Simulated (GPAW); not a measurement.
# TePb: what the settings do to the optical spectrum, part 2 of 2

How far do the settings move the optical read-outs of TePb?

GPAW 26.7.0; DFT, LDA, plane-wave PAW (GPAW data sets), scalar-relativistic, RPA, optical limit.

So far. Step 4 (Scissors of 0.5 eV): ε∞ goes from 30.2 to 24.3 and the centre of weight of the strongest loss peak goes from 14.3 to 15.2 eV, at about the same cost. Step 5 (Fewer bands): ε∞ goes from 30.2 to 30.0, in 50 % of the base run's time.

## Step 7: Tetrahedron sum (continued)

The Im ε has structure finer than the step of the table below, so its rows give means over 1 eV, whole bins alone (the curve runs from 0 to 25.0 eV). Peaks (eV: height): base run 1.7: 90.1; tetrahedron sum 2.0: 75.9.

The runs together. The Im ε by photon energy; means over each step:

| photon energy (eV) | base run | tetrahedron sum |
| --- | --- | --- |
| 1 | 9.45 | 5.70 |
| 2 | 57.5 | 55.3 |
| 3 | 11.8 | 18.8 |
| 4 | 3.76 | 4.75 |
| 5 | 1.83 | 2.23 |
| 6 | 2.77 | 2.80 |
| 7 | 3.60 | 3.47 |
| 8 | 2.11 | 2.14 |
| 9 | 1.34 | 1.39 |
| 10 | 1.24 | 1.26 |
| 11 | 0.900 | 0.955 |
| 12 | 0.690 | 0.691 |
| 13 | 0.550 | 0.557 |
| 14 | 0.396 | 0.406 |
| 15 | 0.303 | 0.298 |
| 16 | 0.320 | 0.330 |
| 17 | 0.335 | 0.334 |
| 18 | 0.485 | 0.473 |
| 19 | 0.432 | 0.439 |
| 20 | 0.396 | 0.410 |
| 21 | 0.381 | 0.381 |
| 22 | 0.316 | 0.314 |
| 23 | 0.235 | 0.236 |
| 24 | 0.224 | 0.224 |

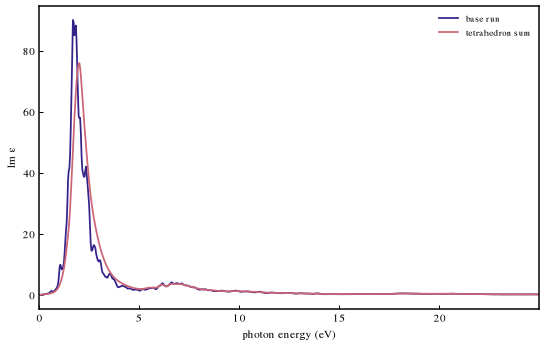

Im ε, plotted against photon energy.

ε∞ goes from 30.2 to 28.4 and the centre of weight of the strongest loss peak goes from 14.3 to 14.5 eV, at about the same cost.

## Step 8: Local-field cutoff, 20 eV

The size of the dielectric matrix is changed.

File df.py:

```python
from gpaw.response.df import DielectricFunction

df = DielectricFunction('full.gpw', frequencies={'type': 'nonlinear', 'domega0': 0.03, 'omega2': 8},
                        ecut=20,
                        eta=0.05,
                        nbands=43,
                        txt='df.txt')
for direction in ['x']:
    df.get_dielectric_function(xc='RPA', direction=direction, filename=f'df_{direction}.csv')
```

Run with:

```bash
> OMP_NUM_THREADS=1 python df.py
```

What it wrote:

```text
Using integrator: PointIntegrator
NonLinearFrequencyDescriptor(from 0.000 to 49.084 eV, 463 points)
Nonperiodic BCs:  [False False False]
Using integrator: PointIntegrator
NonLinearFrequencyDescriptor(from 0.000 to 49.084 eV, 463 points)
Nonperiodic BCs:  [False False False]

Calculating chi0 body with:
    Ground state adapter containing:
    Number of spins: 1
    Number of kpoints: 4096
    Number of irreducible kpoints: 145
    Number of completely occupied states: 10
    Number of partially occupied states: 10

    Linear response parametrization:
    q_c: [0.0, 0.0, 0.0]
[...]
Calculating chi0 optical extensions with:
    Ground state adapter containing:
    Number of spins: 1
    Number of kpoints: 4096
    Number of irreducible kpoints: 145
    Number of completely occupied states: 10
    Number of partially occupied states: 10

    Linear response parametrization:
    Number of frequency points: 463
    Planewave cutoff: 20.0
    Number of bands: 43
    Number of planewaves: 15
    Broadening (eta): 0.05
Integrating chi0 head and wings.

Symmetries of q_c:
    Direct symmetries (Uq -> q): 48
    Indirect symmetries (TUq -> q): 0
In total 48 allowed symmetries.

145 groups of equivalent kpoints. 96.4599609375% reduction.

Integral kind: spectral function wings
```

The job ended after 28 s (1 thread of Arm Neoverse V2, shared host; peak memory 0.25 GiB).

Numbers from this step:

- electronic dielectric constant ε∞, mean over x, y and z (by symmetry where fewer were run): 31.41
- centre of weight of the strongest loss peak in the window: 14.25 eV

The local-field cutoff is low, so local fields may not be converged.

The Im ε has structure finer than the step of the table below, so its rows give means over 2 eV, whole bins alone (the curve runs from 0 to 25.0 eV). Peaks (eV: height): base run 1.7: 90.1; local-field cutoff, 20 eV 1.7: 101.

The runs together. Table of Im ε by photon energy; means over each step:

| photon energy (eV) | base run | local-field cutoff, 20 eV |
| --- | --- | --- |
| 2 | 37.0 | 38.3 |
| 4 | 4.24 | 3.93 |
| 6 | 2.79 | 2.78 |
| 8 | 2.25 | 2.23 |
| 10 | 1.19 | 1.21 |
| 12 | 0.692 | 0.707 |
| 14 | 0.410 | 0.425 |
| 16 | 0.315 | 0.341 |
| 18 | 0.444 | 0.464 |
| 20 | 0.403 | 0.416 |
| 22 | 0.305 | 0.311 |

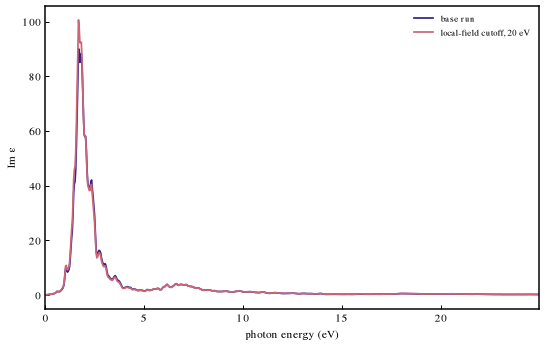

Im ε against photon energy.

ε∞ goes from 30.2 to 31.4 and the centre of weight of the strongest loss peak hardly moves (14.26 to 14.25 eV), at about the same cost.

## Step 9: Runs side by side

Missteps, static runs and runs along another axis are left out of this table.

Times are for 1 thread of Arm Neoverse V2, shared host. Results by setting:

| no. | run | electronic dielectric constant ε∞, mean over x, y and z (by symmetry where fewer were run) | time | memory (GiB) |
| --- | --- | --- | --- | --- |
| 1 | dielectric function, RPA | 30.16 | 29 s | 0.31 |
| 2 | scissors of 0.5 eV | 24.28 | 29 s | 0.31 |
| 3 | fewer bands | 30.04 | 14 s | 0.3 |
| 4 | tetrahedron sum | 28.44 | 33 s | 0.32 |
| 5 | local-field cutoff, 20 eV | 31.41 | 28 s | 0.25 |

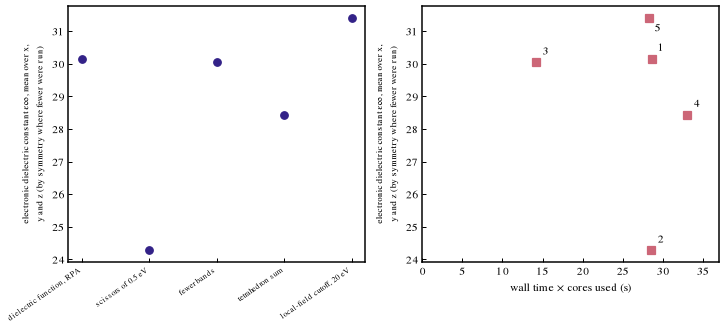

The series as plots; the last panel sets the first result against cost, with the runs numbered as in the table.

## Step 10: Summary of results

- electronic dielectric constant ε∞, mean over x, y and z (by symmetry where fewer were run) (RPA): 30.2
- centre of weight of the strongest loss peak in the window, first axis: 14.3 eV

ε∞, missteps apart, moves most in “scissors of 0.5 eV” (-19 %), “tetrahedron sum” (-6 %) and “local-field cutoff, 20 eV” (+4 %). It changes by under 1 % in “fewer bands”. On the mesh the gap is 0.62 eV and the least direct gap 0.62 eV. Across the runs of step 9 the electronic dielectric constant ε∞, mean over x, y and z (by symmetry where fewer were run) runs from 24.3 (scissors of 0.5 eV) to 31.4 (local-field cutoff, 20 eV), while the wall time spans a factor of 2.3. Excitons and phonon-assisted transitions are missing; LDA gaps are as a rule too small, which pulls the onset down and ε∞ up, while the missing spin-orbit coupling works the other way with such heavy atoms. Spin-orbit coupling is left out although heavy atoms are present. In the base run the sum runs over mesh points 0.11 Å⁻¹ apart with no interpolation, so peaks are partly noise of the mesh; over so small a direct gap single mesh points weigh heavily, so ε∞, n and their changes from run to run can be far off.

[Machine, clock and banner lines and Python warnings are left out of the logs.]

[Logs are printed without paths, hosts, clocks, repeated set-up lines and the standing remarks that a program may print on its own settings, such as how far it seeks lower states.]

[Hosts, paths, dates, database ids (printed as entryN), source tags and the programs' standing remarks are cut or masked in the printed files.]
